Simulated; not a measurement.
# GaAs (F-43m): spin-orbit coupling beyond the local functionals

How far does spin-orbit coupling move the gap of GaAs (F-43m)?

Calculated with the unnamed code; density functionals with and without spin-orbit coupling, plane waves, PAW.

**The experiments to reproduce.**

- Gap 1.51 eV: band-edge emission energy from PL (direct gap at Gamma); photoluminescence, 633 nm excitation; 77 K; bulk crystal (MBE GaAs matrix around a thin InAs wetting layer on semi-insulating GaAs (100)) (“Photoluminescence of InAs/GaAs quantum dots under direct two-photon excitation”, 2020, pmc:7331710).

- Gap 1.418 ± 0.005 eV: direct gap E0 at Gamma from PR; modulated photoreflectance, low-field lineshape fit; 300 K; bulk crystal (semi-insulating GaAs(001) reference substrate) (“Evidence of valence band perturbations in GaAsN/GaAs(001): A combined variable-angle spectroscopic ellipsometry and modulated photoreflectance investigation”, 2008, arxiv:0805.2212).

- Gap 1.42 eV: fundamental direct gap E0 at Gamma, seen as sharp points in Psi and Delta; spectroscopic ellipsometry; 300 K; bulk crystal (semi-insulating GaAs (100) substrate) (“Ellipsometric study of the Electronic Structure of GaMnAs and LT-GaAs”, 2004, arxiv:cond-mat/0404304).

- Gap 1.412 ± 0.01 eV: direct gap E0 at Gamma from ellipsometry; variable-angle spectroscopic ellipsometry, parametric critical-point fit; 300 K; bulk crystal (semi-insulating GaAs(001) reference substrate with native oxide) (“Evidence of valence band perturbations in GaAsN/GaAs(001): A combined variable-angle spectroscopic ellipsometry and modulated photoreflectance investigation”, 2008, arxiv:0805.2212).

### 1. Set-up

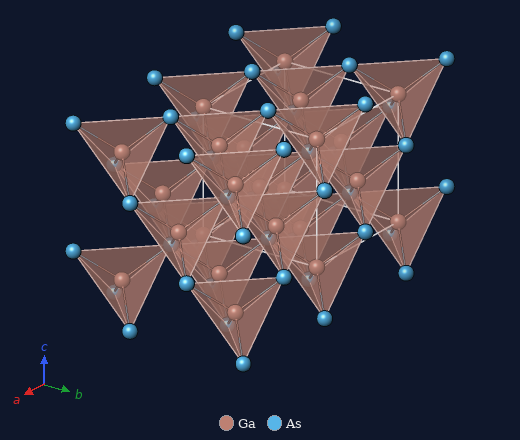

The starting structure, seen from a free direction (gallium pink, arsenic blue). 2×1×1 cells are drawn. This picture shows the conventional cell, with its axes. Some periodic images of atoms are drawn too.

The cell and positions come from the Crystallography Open Database and are kept as given unless a step says otherwise. The default PAW set here is soft_1. Its files were made with PBE.

### 2. HSE06, 4×4×4 mesh

This step: DFT, HSE06, plane waves, PAW.

File input.yaml:

```yaml
crystal:
  lattice:
    - [0.0, 2.82685, 2.82685]
    - [2.82685, 0.0, 2.82685]
    - [2.82685, 2.82685, 0.0]
  atoms:
    - { symbol: Ga, position: [0.0, 0.0, 0.0] }
    - { symbol: As, position: [0.25, 0.25, 0.25] }
kpoints:
  mp_grid: { grid: [4, 4, 4] }
  band_path:
    path:
      - [0.0, 0.0, 0.0]
      - [-0.5, -0.5, 0.0]
      - [-0.375, -0.375, 0.25]
      - [-0.375, 0.0, 0.375]
      - [0.0, 0.0, 0.5]
      - [-0.5, -0.25, 0.25]
    npoints: 1
hamiltonian:
  xc: hse06
  pseudopotentials: { kind: paw, paw: { folder: "./paw" } }
scf:
  occupations: { method: fixed }
  n_extra_bands: 4
output:
  eigenvalues: true
```

The run is started by

```bash
$ dft run input.yaml --threads 3 --pin off --max-ram 92160MiB --backend cuda --events-out ev --progress --plain --runs-dir out --devices 1 --max-vram 13GiB
```

Numbers of over 12 decimals in the logs are rounded to 6 here.

The program printed:

```text
scf.n_extra_bands = 4 over 14 filled bands (N_el = 28.0): the run solves 18 bands
GPUs: using 1 of 1 available (devices: 1).
Engine: dft, x86_64-unknown-linux-gnu
Pseudopotentials: kind: paw
Pseudopotential: Ga, paw, valence charge 13, recommended cutoff 420 eV (normal), <dir>
Pseudopotential: As, paw, valence charge 15, recommended cutoff 420 eV (normal), <dir>
Functional definition: HSE06
  parameter a = 0.25
  parameter omega = 0.11/bohr
  exchange = pbe_x - a*pbe_x_sr(omega) + a*exact_x_sr(omega)
  correlation = pbe_c
davidson cushion auto → on  (no smearing: the cushion is to keep the highest requested band from converging to the state above it; pin scf.eigensolver.cushion to override)
device memory: the entry about to start is reckoned to put 0.8 GiB on a device that reports 72.0 GiB free (of which the cap on the GPU budget leaves the run 13.0 GiB)
GPU FFT provider: cuFFT
GPU libraries: cuBLAS 13.8.2, cuFFT 12.4.0, cuSOLVER 12.3.4
Crystal: 2 atoms, lattice volume = 45.179 Å³
Basis set: ecut = 420 eV, 893 PW (Γ)
Bands: 18, of which v1, the nominal top of the filled ones, is band 14 counted from 1 (13 counted from 0)
Symmetry: 24 space group operations
Space group: F-43m (ITA 216), of the structure as read, at distance tolerance 3.6e-5 Å
k-points: 8 of 64 (time reversal used)
Non-local potential: Ga, projectors of the file, l = 0: 2, l = 1: 2, l = 2: 3, l = 3: 1
Non-local potential: As, projectors of the file, l = 0: 2, l = 1: 2, l = 2: 3, l = 3: 1
PAW form: soft (Blöchl's): semilocal exchange-correlation on the pseudo side does not see the compensation charge
PAW frozen core: Ga, regenerated for the run's functional, and the local potential with it (the file was generated under x = pbe(κ = 0.804, μ = 0.219515), c = pbe(β = 0.066725))
PAW frozen core: As, regenerated for the run's functional, and the local potential with it (the file was generated under x = pbe(κ = 0.804, μ = 0.219515), c = pbe(β = 0.066725))
PAW one-centre angular grid: Ga, 590 points (default); XC on 64 Gauss nodes
PAW one-centre angular grid: As, 590 points (default); XC on 64 Gauss nodes
Initial density: superposition of atomic densities (chi_scale 0.1, normalization cell, long waves kept (reshape's long-wave potential 0.00 eV rms))
Initial wavefunctions: pseudopotential atomic-orbital guess
GPU buffer pool allocated for 19683 grid points (all kernels)
GPU transforms: local potential and band sums: pruned to the plane-wave sphere, on 25×27×27
Functional: x = pbe(κ = 0.804, μ = 0.219515), c = pbe(β = 0.066725), warm-up for x = pbe(κ = 0.804, μ = 0.219515) + 0.25 (exact − pbe) at short range (hse, ω = 0.207870 Å⁻¹), c = pbe(β = 0.066725); HSE06 as pw.x's `hse` composes it (authors' and Libxc's form: `xc: wpbeh`)
[...]
GPU buffer pool allocated for 19683 grid points (all kernels)
GPU transforms: local potential and band sums: pruned to the plane-wave sphere, on 25×27×27
Exchange kernel: α = 0.2500, screened, ω = 0.2079 Å⁻¹, Wigner–Seitz truncation, v(0) = 1026.8140 eV·Å³, q-mesh 4×4×4, nearest image of the exchange supercell L = 15.99 Å, pair-density grid 15×15×15, without the augmentation charges, whose exchange is taken in its separable form by FFT convolution over the k-point mesh (sized by the pseudopotential files, 24×24×24 at the most), smooth part of the exact exchange by density-matrix convolution in up to 1.35 GiB of GPU memory as planned if the GPU has room (build and FFT work areas not counted)
Frozen-core exchange: fock
SCF iter   1: F=—  HF=-8641.461534 eV  |F-HF|=—  |Δ(HF+E_count)|=         —  Δρ=6.97e-5  dr2=1.29e-6  ethr=1.31e-6  ⟨swp⟩=3.0  Hψ=337  notcnv=0
preconditioner: auto → none  [insulator: Δε(μ)=1.473 eV  Ē_g=17.958 eV  n_scr=14 (ndim 8)  ℏωp=23.4 eV  f_vac=0.088]
SCF iter   2: F=—  HF=-8641.461536 eV  |F-HF|=—  |Δ(HF+E_count)|=   2.53e-6  Δρ=3.40e-5  dr2=5.24e-7  ethr=3.59e-9  ⟨swp⟩=4.0  Hψ=594  notcnv=0
SCF iter   3: F=-8641.461536 eV  HF=-8641.461536 eV  |F-HF|=3.58e-8  |Δ(HF+E_count)|=   1.32e-7  Δρ=1.58e-5  dr2=8.39e-8  ethr=1.54e-9  ⟨swp⟩=3.0  Hψ=364  notcnv=0
SCF 3 converged in 3 iterations: F = -8641.461536 eV  dr2 = 8.39e-8
hybrid outer 2: dexx = +1.559e-6 eV, tail = 2.13e-7 eV, Δε = 3.26e-3 eV (about 2.55e-4 eV left of the loop's levels)
device memory: the entry about to start is reckoned to put 0.3 GiB on a device that reports 70.3 GiB free (of which the cap on the GPU budget leaves the run 13.0 GiB)
NSCF: frozen V_eff on 6 k-points
hybrid SCF converged: 2 outer / 10 inner (+6 warm-up), last move |dexx| = 1.56e-6 eV, tail = 2.13e-7 eV
Stability not checked: this state was not tested for a lower state beside it, because the functional holds exact exchange (a hybrid, or Hartree-Fock), whose exchange loop this test does not read (fock_operator; see scf.lower_state_search)
Free energy (F): -8641.461536 eV
Frozen-core exchange: fock
Harris-Foulkes:  -8641.461536 eV  (|F-HF|=3.58e-8)
Internal energy: -8641.461536 eV  (E = F + TS)
E sigma→0 (E₀):  -8641.461536 eV
Fermi energy:    7.529510 eV
--- Per-component energies (eV) ---
  E_band       = -393.775043
  E_kinetic    = 208.573480
  E_local      = -3662.373296  (includes V_loc(G=0)·N_el)
  E_nonlocal   = -486.438295
  E_hartree    = 2140.309746
  E_xc         = -108.063380
  E_vxc        = -104.238042  (∫ρ·V_xc dr)
  E_exx        = -109.415227  (= α·E_x^exact, valence–valence)
  E_paw        = -3924.678551  (= ΣΔE_a)
  E_vpaw       = -411.079076  (= ΣTr[D̂ρ^β])
  E_aug_tail   = -0.000242  (compensation charges beyond the density's cutoff)
  E_ewald      = -2698.727786
  E_core_change = -0.647986  (= ΣΔE_core)
  E_smearing   = -0.000000  (= −TS)
  E_closure    = -0.000000  (closes the sum)
  Σ components = -8641.461536   (vs F -8641.461536, Δ=-1.82e-12)
--- Band table (eV; the first three rows and the last of 8) ---
  k-point 0: bands = [... 10 lower, -6.3955, 7.5295, 7.5295, 7.5295, 9.0035, 12.0729, 12.0729, 12.0729]
  k-point 1: bands = [... 10 lower, -5.6479, 3.1519, 6.8075, 6.8075, 9.8168, 12.9905, 12.9905, 14.4821]
  k-point 2: bands = [... 10 lower, -4.4700, 0.3327, 6.2973, 6.2973, 9.3274, 12.9946, 12.9946, 16.1812]
  k-point 7: bands = [... 10 lower, -3.5824, 0.3749, 3.7080, 3.9419, 12.9978, 13.1754, 13.9272, 14.4023]
```

Elapsed: 24 s, on 1 × NVIDIA H100 80GB HBM3 (shared by 6 runs) with 3 threads of AMD EPYC 7R13 (Zen 3), shared host; peak memory 1 GiB.

Reading the cycles: dr2 is the Hartree energy of the density residual (eV), the measure of convergence; HF is the Harris–Foulkes estimate of the energy, which meets the free energy F at convergence.

This step gave:

| Quantity | Value |
| --- | --- |
| gap | 1.474 eV |
| valence top at | Γ |
| conduction bottom at | Γ |
| least direct gap | 1.474 eV |
| exact-exchange fraction | 0.25 |

The gap is direct, at Γ.

### 3. HSE06+SOC, 4×4×4 mesh

Spin-orbit coupling can split or shift the edges; a non-collinear run measures by how much.

This step: DFT, HSE06 with spin-orbit coupling, plane waves, PAW.

input.yaml, the sections that differ from step 2:

```yaml
hamiltonian:
  xc: hse06
  pseudopotentials: { kind: paw_fr, paw: { folder: "./paw" } }
scf:
  occupations: { method: fermi_dirac, width: 0.02 }
  n_extra_bands: 8
magnetization:
  noncollinear: true
  spin_orbit: true
# crystal, kpoints, output: as in step 2
```

The program printed:

```text
[...]
GPUs: using 1 of 1 available (devices: 1).
[...]
non-collinear run that drives no moment, with spin-orbit: no starting moment large enough to seed its density (crystal.atoms[].spin), no starting occupations that ask for one, no magnetisation constraint and no magnetic field, so the semilocal B_xc is pinned to zero
[...]
GPU FFT provider: cuFFT
GPU libraries: cuBLAS 13.8.2, cuFFT 12.4.0, cuSOLVER 12.3.4
Crystal: 2 atoms, lattice volume = 45.179 Å³
Basis set: ecut = 420 eV, 893 PW (Γ)
Bands: 36, of which v1, the nominal top of the filled ones, is band 28 counted from 1 (27 counted from 0)
Symmetry: 24 space group operations + 24 with time reversal
[...]
k-points: 8 of 64 (time reversal used)
Projection manifold: j_resolved (fully-relativistic pseudo-atomic orbitals)
[...]
GPU buffer pool allocated for 19683 grid points (all kernels)
[...]
SCF iter   1: F=—  HF=-8639.927039 eV  |F-HF|=—  |Δ(HF+E_count)|=         —  Δρ=4.55e-2  dr2=5.15e-1  dr2_m=0.00e0 (ungated)  ethr=1.00e-1  |M|=0.00e0 ∫|m|=0.00e0 μB  |m|>n=0.0e0 m-floor=0.0e0 τ_xc=0.0e0  β_m=0.30  ⟨swp⟩=4.4  Hψ=981  notcnv=0
[...]
SCF iter   6: F=-8639.881360 eV  HF=-8639.881360 eV  |F-HF|=3.79e-8  |Δ(HF+E_count)|=   6.85e-6  Δρ=5.83e-5  dr2=2.09e-6  dr2_m=0.00e0 (ungated)  ethr=2.37e-7  |M|=0.00e0 ∫|m|=0.00e0 μB  |m|>n=0.0e0 m-floor=0.0e0 τ_xc=0.0e0  ⟨swp⟩=4.0  Hψ=727  notcnv=0
SCF 1 stopped early in 6 iterations: F = -8639.881360 eV  dr2 = 2.09e-6
[...]
GPU FFT provider: cuFFT
GPU libraries: cuBLAS 13.8.2, cuFFT 12.4.0, cuSOLVER 12.3.4
Projection manifold: j_resolved (fully-relativistic pseudo-atomic orbitals)
[...]
GPU buffer pool allocated for 19683 grid points (all kernels)
[...]
Frozen-core exchange: fock
SCF iter   1: F=—  HF=-8640.125322 eV  |F-HF|=—  |Δ(HF+E_count)|=         —  Δρ=1.38e-2  dr2=3.34e-2  dr2_m=0.00e0 (ungated)  ethr=7.45e-8  |M|=0.00e0 ∫|m|=0.00e0 μB  |m|>n=0.0e0 m-floor=0.0e0 τ_xc=0.0e0  β_m=0.30  ⟨swp⟩=7.0  Hψ=1567  notcnv=0
[...]
SCF iter   7: F=-8640.114612 eV  HF=-8640.114612 eV  |F-HF|=9.99e-8  |Δ(HF+E_count)|=   3.39e-6  Δρ=3.16e-5  dr2=1.45e-6  dr2_m=0.00e0 (ungated)  ethr=4.07e-8  |M|=0.00e0 ∫|m|=0.00e0 μB  |m|>n=0.0e0 m-floor=0.0e0 τ_xc=0.0e0  ⟨swp⟩=3.0  Hψ=562  notcnv=0
SCF 2 stopped early in 7 iterations: F = -8640.114612 eV  dr2 = 1.45e-6
hybrid outer 1: dexx = +1.020e-2 eV, tail = 5.87e-5 eV
GPU FFT provider: cuFFT
GPU libraries: cuBLAS 13.8.2, cuFFT 12.4.0, cuSOLVER 12.3.4
Projection manifold: j_resolved (fully-relativistic pseudo-atomic orbitals)
GPU buffer pool allocated for 19683 grid points (all kernels)
[...]
Frozen-core exchange: fock
SCF iter   1: F=—  HF=-8640.114723 eV  |F-HF|=—  |Δ(HF+E_count)|=         —  Δρ=6.15e-5  dr2=1.10e-6  dr2_m=0.00e0 (ungated)  ethr=1.05e-6  |M|=0.00e0 ∫|m|=0.00e0 μB  |m|>n=0.0e0 m-floor=0.0e0 τ_xc=0.0e0  β_m=0.30  ⟨swp⟩=3.2  Hψ=644  notcnv=0
[...]
SCF iter   4: F=-8640.114725 eV  HF=-8640.114725 eV  |F-HF|=8.48e-10  |Δ(HF+E_count)|=   2.88e-8  Δρ=2.46e-6  dr2=6.11e-9  dr2_m=0.00e0 (ungated)  ethr=3.61e-12  |M|=0.00e0 ∫|m|=0.00e0 μB  |m|>n=0.0e0 m-floor=0.0e0 τ_xc=0.0e0  ⟨swp⟩=4.0  Hψ=1604  notcnv=0
eigensolver tolerance schedule calibrated: the retry pair's looser diagonalisation under-reported the residual by θ = 0.31 (0.16/decade); ethr = c·dr2/N_el runs at the constant in force after the calibration composes with the one it found (an armed cap, an earlier calibration), c = 4.0e-2
SCF 3 converged in 4 iterations: F = -8640.114725 eV  dr2 = 6.11e-9
[...]
NSCF: frozen V_eff on 6 k-points
[...]
Magnetization: |M| = 0.0000 μB,  M = (+0.0000, +0.0000, +0.0000) μB
Absolute magnetization: 0.0000 μB (∫|m|)
  site 0: m = (+0.0000, +0.0000, +0.0000) μB, |m| = 0.0000 μB  (R = 1.01 Å)
  site 1: m = (+0.0000, +0.0000, +0.0000) μB, |m| = 0.0000 μB  (R = 1.01 Å)
Free energy (F): -8640.114725 eV
Frozen-core exchange: fock
[...]
Internal energy: -8640.114725 eV  (E = F + TS)
E sigma→0 (E₀):  -8640.114725 eV
Fermi energy:    8.333326 eV
[...]
--- Band table (eV; the first three rows and the last of 8) ---
  k-point 0: bands = [... 24 lower, 7.6486, 7.6486, 7.6486, 7.6486, 9.0042, 9.0042, 11.9454, 11.9454, ... 4 higher]
  k-point 1: bands = [... 24 lower, 6.6922, 6.6922, 6.9178, 6.9211, 9.8160, 9.8160, 12.9291, 12.9291, ... 4 higher]
  k-point 2: bands = [... 24 lower, 6.1835, 6.1835, 6.4069, 6.4069, 9.3272, 9.3272, 12.9538, 12.9538, ... 4 higher]
  k-point 7: bands = [... 24 lower, 3.6334, 3.7688, 3.9233, 3.9672, 12.9461, 12.9983, 13.1458, 13.2510, ... 4 higher]
```

It took 42 s on 1 × NVIDIA H100 80GB HBM3 (shared by 6 runs) with 3 threads; peak memory 1.4 GiB; 43 s of CPU time.

Numbers from this step:

| Property | Result |
| --- | --- |
| gap | 1.356 eV |
| valence top at | Γ |
| conduction bottom at | Γ |
| least direct gap | 1.356 eV |
| exact-exchange fraction | 0.25 |

The gap stands −0.12 eV against HSE06.

### 4. Together

Times are wall times on 1 × NVIDIA H100 80GB HBM3 (shared by 6 runs) with 3 threads of AMD EPYC 7R13 (Zen 3), shared host, good to a factor of about two.

```
level  gap (eV)  with coupling (eV)  change (eV)  time  with coupling
HSE06      1.47                1.36        −0.12  24 s           42 s
```

### 5. Outcome

| Item | Value |
| --- | --- |
| HSE06 | 1.47 eV |
| HSE06+SOC | 1.36 eV |

What this shows: Spin-orbit coupling changes the gap by −0.12 eV and the least direct gap by −0.12 eV. Against experiment, by HSE06+SOC: the direct gap of 1.36 eV lies −0.15 eV from the measured 1.51 eV (exciton, 77 K, 2020); the direct gap of 1.36 eV lies −0.06 eV from the measured 1.418 ± 0.005 eV (direct, 300 K, 2008); the direct gap of 1.36 eV lies −0.06 eV from the measured 1.42 eV (direct, 300 K, 2004); the direct gap of 1.36 eV lies −0.06 eV from the measured 1.412 ± 0.01 eV (direct, 300 K, 2008). An exciton line or allowed optical edge lies below the quasiparticle gap by the binding energy; a forbidden edge can push the onset above it. The lattice is static and excitons are left out.

[Paths, hosts, dates, memory and timing lines, banners, echoed tables and standing remarks are left out of the program output.]

[Logs are printed without paths, hosts, clocks, repeated set-up lines and the standing remarks that a program may print on its own settings, such as how far it seeks lower states.]

[Runs of the session that timed out or met a known fault of the program may be left out.]

[Cells called generated may have been cut or substituted from an entry of the Crystallography Open Database or the Materials Project.]

[Hosts, paths, dates, database ids (printed as entryN), source tags and the programs' standing remarks are cut or masked in the printed files.]

[A measured exciton line marks the direct gap, and lies below it by the binding energy; an indirect gap isn't to be set against it.]
